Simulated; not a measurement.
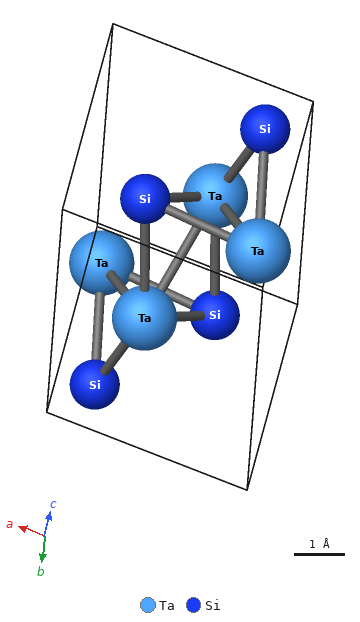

*The structure as given in the input (ball-and-stick view of the cell of the calculation, seen at an oblique angle).*

Single-point calculation of Ta₂Si

The run: single-point calculation of Ta₂Si (C2/m, 6 atoms in the cell). Method and program: DFT PBE, scalar-relativistic, plane waves, PAW, no spin polarisation.

The structure derives from a Materials Project entry. Figures and captions count atoms from 1; the log counts them from 0 in places.

## Input
```yaml
crystal:
  lattice:
    - [-3.0963298094, 3.0963298094, 2.5412554954]
    - [3.0963298094, -3.0963298094, 2.5412554954]
    - [3.0963298094, 3.0963298094, -2.5412554954]
  atoms:
    - { symbol: Ta, position: [0.6409357373, 0.8143038729, 0.4552396102] }
    - { symbol: Ta, position: [0.819784737, 0.3535833986, 0.1733681356] }
    - { symbol: Ta, position: [0.3590642627, 0.1856961271, 0.5447603898] }
    - { symbol: Ta, position: [0.180215263, 0.6464166014, 0.8266318644] }
    - { symbol: Si, position: [0.2223129171, 0.2223129171, 0.0] }
    - { symbol: Si, position: [0.7776870829, 0.7776870829, 0.0] }
basis:
  ecutwfc: 420
kpoints:
  mp_grid: { grid: [10, 10, 10] }
hamiltonian:
  xc: pbe
scf:
  occupations: { method: gaussian, width: 0.15 }
output:
  forces: true
  stress: true
  eigenvalues: true
  write_density: true
  write_potential: true
  elf: true
  volumetric_format: npy
```

Hardware: 4 threads of Arm Neoverse V1, 24 GiB of memory available, shared host.

Launched with:
```bash
dft run input.yaml --threads 4 --pin off --max-ram 8192MiB --backend cpu --events-out ev --progress --plain --runs-dir out
```

## Log
```
Engine: dft, aarch64-unknown-linux-gnu
Pseudopotentials: kind: paw
Pseudopotential: Ta, paw, valence charge 13, recommended cutoff 420 eV (normal), Ta.paw
Pseudopotential: Si, paw, valence charge 4, recommended cutoff 420 eV (normal), Si.paw
Functional definition: PBE
  parameter kappa = 0.804
  parameter beta = 0.06672455060314922
  exchange = pbe_x(kappa = kappa, mu = beta*pi^2/3)
  correlation = pbe_c(beta = beta)
Crystal: 6 atoms, lattice volume = 97.455 Å³
Basis set: ecut = 420 eV, 1945 PW (Γ), exchange–correlation on 72×72×72 points (8 copies of the dense FFT grid, shifted against one another)
Bands: 36, of which v1, the nominal top of the filled ones, is band 30 counted from 1 (29 counted from 0)
Symmetry: 4 space group operations
Space group: C2/m (ITA 12), of the structure as read, at distance tolerance 4.6e-5 Å
k-points: 282 of 1000
Non-local potential: Ta, projectors of the file, l = 0: 3, l = 1: 2, l = 2: 2, l = 3: 1
Non-local potential: Si, projectors of the file, l = 0: 2, l = 1: 2, l = 2: 2
PAW form: soft (Blöchl's): semilocal exchange-correlation on the pseudo side does not see the compensation charge
PAW one-centre angular grid: Ta, 590 points (default); XC on 64 Gauss nodes
PAW one-centre angular grid: Si, 110 points (default); XC on 64 Gauss nodes
Initial density: superposition of atomic densities (neutral atoms: chi_scale 0, normalization atom), corrected by the library's trained network
Initial wavefunctions: pseudopotential atomic-orbital guess
Functional: x = pbe(κ = 0.804, μ = 0.2195149727645171), c = pbe(β = 0.06672455060314922)
SCF iter   1: F=—  HF=-41003.429777 eV  |F-HF|=—  |Δ(HF+E_count)|=         —  Δρ=4.38e-3  dr2=1.67e-2  ethr=1.77e-3  ⟨swp⟩=5.5  Hψ=42602  notcnv=0
preconditioner: auto → Kerker (q_TF=auto, 2.516 Å⁻¹)  [metal: Δε(μ)=0.009 eV  Ē_g=5.380 eV  σ=0.150 eV  W_gap=0.03  n_scr=18 (ndim 8)  ℏωp=19.9 eV  f_vac=0.000  D(μ)=2.44/eV (n_scr^D=16)]
SCF iter   2: F=—  HF=-41003.427406 eV  |F-HF|=—  |Δ(HF+E_count)|=   2.37e-3  Δρ=2.59e-3  dr2=5.93e-3  ethr=2.79e-5  ⟨swp⟩=1.5  Hψ=12778  notcnv=0
SCF iter   3: F=—  HF=-41003.426314 eV  |F-HF|=—  |Δ(HF+E_count)|=   1.09e-3  Δρ=2.89e-4  dr2=1.31e-4  ethr=9.89e-6  ⟨swp⟩=2.0  Hψ=13630  notcnv=0
SCF iter   4: F=—  HF=-41003.426300 eV  |F-HF|=—  |Δ(HF+E_count)|=   1.39e-5  Δρ=1.35e-4  dr2=2.81e-5  ethr=2.18e-7  ⟨swp⟩=2.2  Hψ=13847  notcnv=0
SCF iter   5: F=—  HF=-41003.426301 eV  |F-HF|=—  |Δ(HF+E_count)|=   8.63e-7  Δρ=3.34e-5  dr2=3.02e-6  ethr=4.69e-8  ⟨swp⟩=2.0  Hψ=13490  notcnv=0
SCF iter   6: F=—  HF=-41003.426301 eV  |F-HF|=—  |Δ(HF+E_count)|=   4.26e-7  Δρ=8.67e-6  dr2=1.07e-7  ethr=5.04e-9  ⟨swp⟩=2.0  Hψ=12839  notcnv=0
SCF iter   7: F=-41003.426301 eV  HF=-41003.426301 eV  |F-HF|=1.48e-9  |Δ(HF+E_count)|=   1.41e-8  Δρ=2.22e-6  dr2=4.35e-9  ethr=1.67e-10  ⟨swp⟩=12.8  Hψ=67298  notcnv=0
SCF 1 converged in 7 iterations: F = -41003.426301 eV  dr2 = 4.35e-9
  greatest PAW one-centre occupation: 0.999 electrons in one spin orbital (limit 2), on the Ta atom at site 2 (counted from 0), in its partial waves of l = 0
SCF converged after 7 iterations
Free energy (F): -41003.426301 eV
Harris-Foulkes:  -41003.426301 eV  (|F-HF|=1.48e-9)
Internal energy: -41003.398469 eV  (E = F + TS)
E sigma→0 (E₀):  -41003.412385 eV
Entropy (-TS):   -0.027831 eV (-4.639 meV/atom)
Fermi energy:    17.291762 eV
--- Per-component energies (eV) ---
  E_band       = -432.789627
  E_kinetic    = 1552.536494
  E_local      = -2529.100376  (includes V_loc(G=0)·N_el)
  E_nonlocal   = 108.780080
  E_hartree    = 904.539533
  E_xc         = -989.393670
  E_vxc        = -916.543081  (∫ρ·V_xc dr)
  E_paw        = -34612.405142  (= ΣΔE_a)
  E_vpaw       = -457.544256  (= ΣTr[D̂ρ^β])
  E_aug_tail   = 0.000628  (compensation charges beyond the density's cutoff)
  E_ewald      = -5438.356017
  E_smearing   = -0.027831  (= −TS)
  E_closure    = 0.000000  (closes the sum)
  Σ components = -41003.426301   (vs F -41003.426301, Δ=0.00e0)
--- Forces (eV/Å), atoms counted from 1 ---
  atom   1  Ta     1.83086682     1.12948394     0.00000000
  atom   2  Ta    -0.46180424     1.18322252     0.00000000
  atom   3  Ta    -1.83086682    -1.12948394     0.00000000
  atom   4  Ta     0.46180424    -1.18322252     0.00000000
  atom   5  Si     0.00000000     0.00000000     0.64621098
  atom   6  Si     0.00000000     0.00000000    -0.64621098
  max |Σ_I F_I| component: 1.11e-16 eV/Å
--- Stress (GPa, compression-positive) ---
        1.724642       0.717739       0.000000
        0.717739      -0.858911       0.000000
        0.000000       0.000000       8.360786
  P = ⅓ Tr σ = 3.0755 GPa (30.755 kbar)
--- Band table (eV; the first three rows and the last of 282) ---
  k-point 0: bands = ["-50.4985", "-50.4534", "-50.4274", "-50.4197", "-17.2083", "-17.2019", "-17.1854", "-17.1837", "-17.1612", "-17.1285", "-17.0052", "-16.9565", "-16.8991", "-16.6934", "-16.6269", "-16.6074", "5.3008", "9.9153", "12.2174", "12.7709", "12.8921", "12.9886", "14.6806", "14.7599", "14.8289", "14.9699", "15.0602", "15.4321", "16.8309", "17.4976", "18.5868", "18.7273", "18.7539", "18.8694", "19.1402", "19.2915"]
  k-point 1: bands = ["-50.4969", "-50.4539", "-50.4287", "-50.4195", "-17.2322", "-17.2013", "-17.1895", "-17.1694", "-17.1425", "-17.1303", "-17.0040", "-16.9607", "-16.8869", "-16.6955", "-16.6295", "-16.6168", "5.3796", "9.9665", "11.9052", "12.3349", "13.1589", "13.4382", "14.6144", "14.7114", "14.7245", "14.9346", "15.0452", "15.4951", "16.7549", "17.5474", "18.3135", "18.5102", "18.6606", "19.0643", "19.4115", "19.4801"]
  k-point 2: bands = ["-50.4924", "-50.4553", "-50.4326", "-50.4188", "-17.2499", "-17.2064", "-17.1898", "-17.1784", "-17.1329", "-17.0915", "-17.0067", "-16.9692", "-16.8571", "-16.7020", "-16.6577", "-16.6204", "5.6008", "10.1098", "11.3637", "11.9194", "13.4477", "13.6970", "14.3504", "14.6811", "14.8055", "15.0066", "15.0879", "15.3631", "16.7141", "17.7105", "17.7776", "18.2519", "18.4786", "19.4565", "19.7365", "19.9706"]
  k-point 281: bands = ["-50.4585", "-50.4517", "-50.4489", "-50.4399", "-17.3466", "-17.3330", "-17.1770", "-17.1288", "-17.1187", "-17.0219", "-16.9370", "-16.8389", "-16.7658", "-16.7454", "-16.7323", "-16.7276", "7.1584", "10.3475", "10.9981", "11.0586", "11.4645", "13.7729", "13.8806", "14.1080", "15.1452", "15.5631", "15.8239", "16.0450", "16.3312", "16.5024", "17.9896", "18.0522", "18.1619", "18.1703", "19.3911", "20.5510"]
```

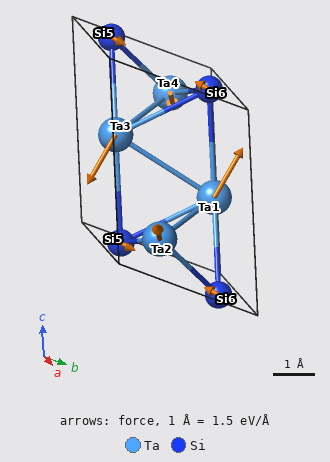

*Forces on the atoms as orange arrows (ball-and-stick view of the cell of the calculation, seen slightly off an axis; atoms are numbered from 1 in the order of the input).*

The largest act on Ta1, Ta3 (2.15 eV/Å); Ta2, Ta4 (1.27 eV/Å); Si5, Si6 (0.65 eV/Å). The geometry is not a stationary point of this energy.

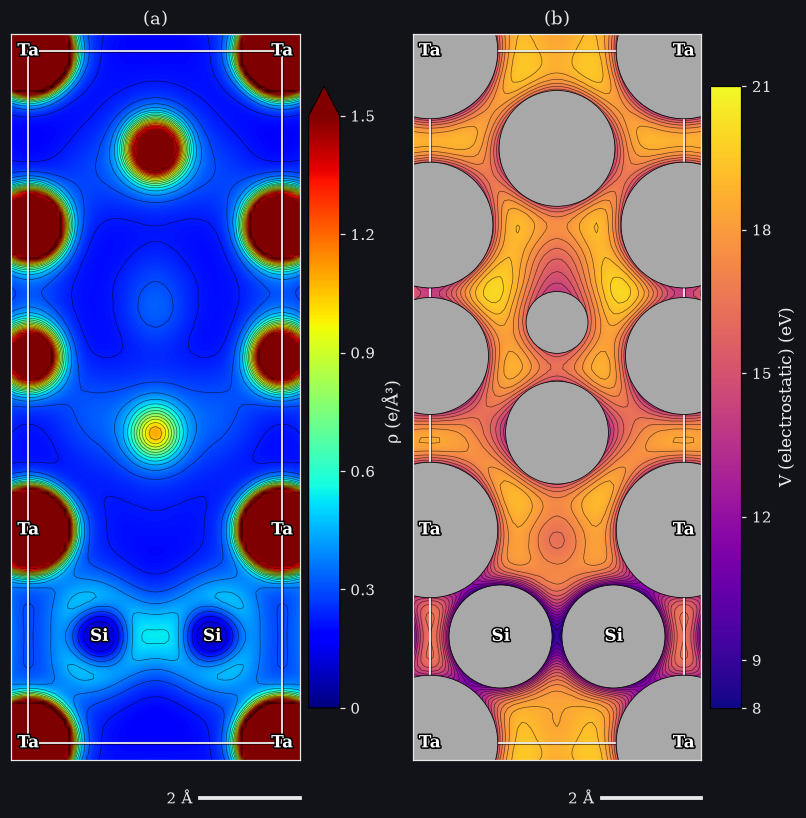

*(a) valence charge density (pseudo); (b) electrostatic potential energy of an electron on the (101) plane of the conventional cell. Grey discs, where drawn, cover atomic cores.*

The section cuts through Ta and Si sites. Si–Si (2.26 Å): the density is about 0.54 e/Å³ at the midpoint, a local maximum along the line. Ta–Si (2.56 Å): ρ at the midpoint is about 0.39 e/Å³. Away from the nuclei the density in this plane falls to 0.18 e/Å³ at its lowest. Outside the cores the potential energy rises away from the atoms and is highest about 1.9 Å from the nearest atoms; outside the discs it spans about 12 eV, and its zero is arbitrary. The fields are those of the smooth PAW valence density.

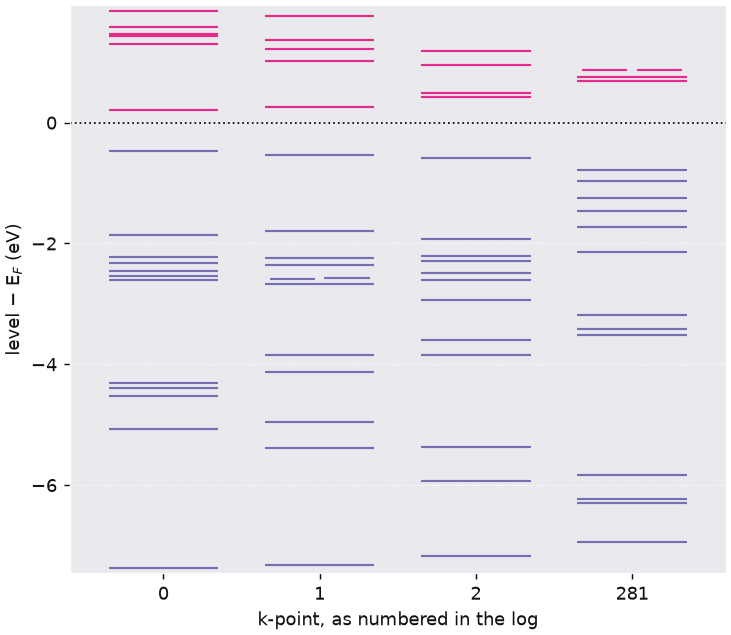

*Kohn–Sham levels near the Fermi level (dotted) at the few k-points that the log prints; levels within 0.02 eV of each other stand side by side.*

The system is metallic on the full mesh.

## Summary

```json
{"quantity": "outcome", "value": "converged"}
{"quantity": "space group (tolerance 0.01 Å)", "value": "C2/m (12)"}
{"quantity": "electrons treated", "value": "60"}
{"quantity": "free energy", "value": "−41003.4263 eV"}
{"quantity": "Fermi energy", "value": "17.292 eV"}
{"quantity": "gap on the k-point mesh", "value": "none (metallic)"}
{"quantity": "pressure", "value": "3.08 GPa"}
{"quantity": "largest force (length of the vector)", "value": "2.151 eV/Å"}
{"quantity": "wall time", "value": "18 s (CPU time 72 s)"}
{"quantity": "peak memory", "value": "0.91 GiB"}
```

## Remarks

Spin–orbit coupling is left out, which matters for Ta.
